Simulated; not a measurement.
## GaAs: electronic free energy of the static lattice less the lowest against volume, fitted and tested on a withheld row

System: GaAs, 1 Ga and 1 As in the cell, space group F-43m. From the study “GaAs: band edges against volume”.

Method: DFT r2SCAN, spin-orbit coupling, plane waves, PAW; PAW set soft_1. Settings shared by all rows: cutoff 500 eV, 6×6×6 k-mesh, Gaussian occupations, smearing width 0.01 eV, PAW set soft 1. A parabola through the 5 volumes nearest rest with the conduction minimum at Γ gives dE_g/dlnV = -8.00 eV at V/V0 = 1, and the pressures give a bulk modulus of 73 GPa there, so the gap moves by 109 meV/GPa. Semilocal functionals usually give gaps that are too small, and light masses that are too light along with them.

Each row is one run; the cell is scaled evenly and the fractional positions agree within 0.0002.

The table, with one value held back (times on 4 threads of Intel Xeon at 2.50GHz (Skylake/Cascade Lake), shared host):

```tsv
volume (Å³/atom)	electronic free energy of the static lattice less the lowest (meV/atom)	time
19.998	94.17	41 s
20.68	?	43 s
21.361	20.86	46 s
21.816	8.91	36 s
22.27	2.13	36 s
22.725	0.00	45 s
23.179	1.97	38 s
23.634	7.66	46 s
24.088	16.65	42 s
```

Q: Choose a law, fit it, and give the withheld electronic free energy of the static lattice less the lowest (volume = 20.68 Å³/atom).

**Law.** Energy against volume follows the Birch–Murnaghan form, which is a polynomial in the Eulerian strain: third order, a cubic in t = (V/22.27)^(−2/3) − 1. In symbols, E = c0 + c1 t + c2 t² + c3 t³, with electronic free energy of the static lattice less the lowest in meV/atom.

**Fit.** Least squares on 8 rows gives c0 = 2.143, c1 = 321.804, c2 = 12065.1 and c3 = 3290.94.

```tsv
volume (Å³/atom)	t	computed	fit	computed − fit
19.998	0.074375	94.17	94.170	0.000
21.361	0.028172	20.86	20.858	0.002
21.816	0.013826	8.91	8.907	0.003
22.27	0	2.13	2.143	-0.013
22.725	-0.013393	0.00	-0.011	0.011
23.179	-0.026318	1.97	1.971	-0.001
23.634	-0.038856	7.66	7.661	-0.001
24.088	-0.050971	16.65	16.650	0.000
```

The slope vanishes at t = -0.01341, so the minimum lies at V = 22.27 × (1 + t)^(−3/2) = 22.73 Å³/atom. There B = V d²E/dV² = (4/9)(1 + t)² (d²E/dt²) / V = 72.8 GPa.

**Prediction.** At volume = 20.68 Å³/atom, t = 0.050622, so the law predicts 49.778 meV/atom. The computed value is 49.82 meV/atom, 0.042 above the prediction. The row lies between fitted rows, so this is an interpolation. The miss is 6.9 times the rms residual of the fit, 0.006.

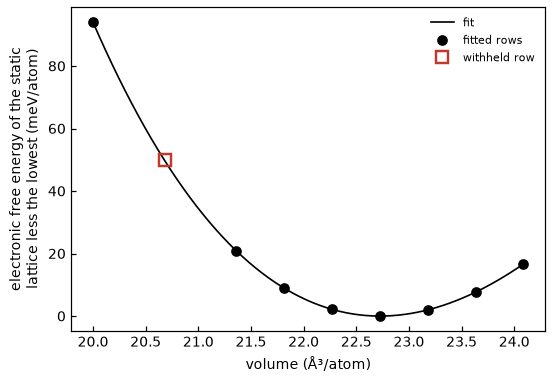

The rows, the fitted law and the withheld row.

[Launcher and loader lines and one remark on files are left out of these logs.]

[Logs are printed without paths, hosts, clocks, repeated set-up lines and the standing remarks that a program may print on its own settings, such as how far it seeks lower states.]

[Hosts, paths, dates, database ids (printed as entryN), source tags and the programs' standing remarks are cut or masked in the printed files.]
